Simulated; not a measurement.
# CH2ClFSi: single-point calculation

The run: single-point calculation of CH2ClFSi. Method and program: RKS r2SCAN-D4/def2-TZVPP.

The geometry comes from this level: PBE0-D4/def2-TZVP.

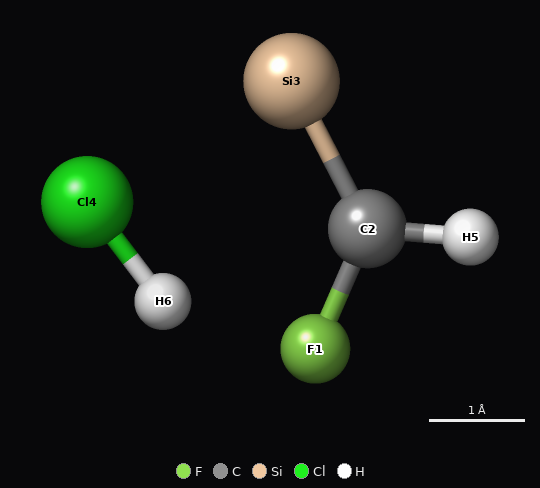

**Figure 1.** The structure as given in the input (ball-and-stick view, seen on its broad side; atoms are numbered from 1 in the order of the input). Bond lengths as drawn: Cl–H 1.31 Å, C–F 1.39 Å, C–H 1.09 Å and C–Si 1.75 Å.

Input file:
```yaml
crystal:
  periodic: [false, false, false]
  atoms:
    - {symbol: F, position_ang: [0.663167, -1.602601, 0.064561]}
    - {symbol: C, position_ang: [0.534275, -0.222720, 0.046256]}
    - {symbol: Si, position_ang: [-0.917345, 0.748785, 0.009515]}
    - {symbol: Cl, position_ang: [-2.187622, -1.424333, 0.012588]}
    - {symbol: H, position_ang: [1.525154, 0.229407, 0.058329]}
    - {symbol: H, position_ang: [-0.984399, -1.952587, 0.039809]}
basis:
  gaussian: {orbitals: def2-TZVPP}
hamiltonian: {xc: r2scan, dispersion: d4}
```

Run on 2 threads of Arm Neoverse V1, 95 GiB of memory available, shared host.

Launch command:
```bash
dft run in.yaml --threads 2 --pin off --events-out ev --progress --plain --max-ram 4352MiB
```

Output:
```
Functional definition: r2SCAN
  name "r2SCAN"
  cite "Furness, Kaplan, Ning, Perdew & Sun, J. Phys. Chem. Lett. 11, 8208 (2020) doi:10.1021/acs.jpclett.0c02405"
  cite "Furness, Kaplan, Ning, Perdew & Sun, J. Phys. Chem. Lett. 11, 9248 (2020) doi:10.1021/acs.jpclett.0c03077"
  parent r2scan
  parameter k0 = 0.174
  parameter k1 = 0.065
  parameter a1 = 4.9479
  exchange = r2scan_x(k0 = k0, k1 = k1, a1 = a1)
  correlation = r2scan_c
1036 factors; their error is unknown
mean field evaluation 1: about -24175.6778 eV, gradient 5.3e1 eV
mean field evaluation 2: about -24144.4808 eV, gradient 1.1e2 eV
mean field evaluation 4: about -24182.6271 eV, gradient 1.4e1 eV
mean field evaluation 8: about -24182.9636 eV, gradient 2.8e-1 eV
mean field evaluation 16: about -24182.9326 eV, gradient 6.3e-4 eV
mean field -24182.93264922 eV, -888.7063830784 hartree, gradient 6.0e-5 eV, S^2 0.000000; 0 other end points of the search recorded, 0 dependent functions left out
reference -24182.93265820 eV, -888.7063834084 hartree; 24, 24 occupied and 150, 150 virtual orbitals, 1036 factors
Total energy: -24182.96423093 eV, -888.7075436849 hartree
```

Key numbers:

```json
{"quantity": "outcome", "value": "converged"}
{"quantity": "total energy", "value": "−24182.9642 eV"}
{"quantity": "mean-field energy", "value": "−24182.9327 eV"}
{"quantity": "dispersion energy", "value": "−0.0316 eV"}
{"quantity": "SCF solution under orbital rotations", "value": "stable"}
{"quantity": "wall time", "value": "4.9 s (CPU time 9.2 s)"}
{"quantity": "peak memory", "value": "0.21 GiB"}
```
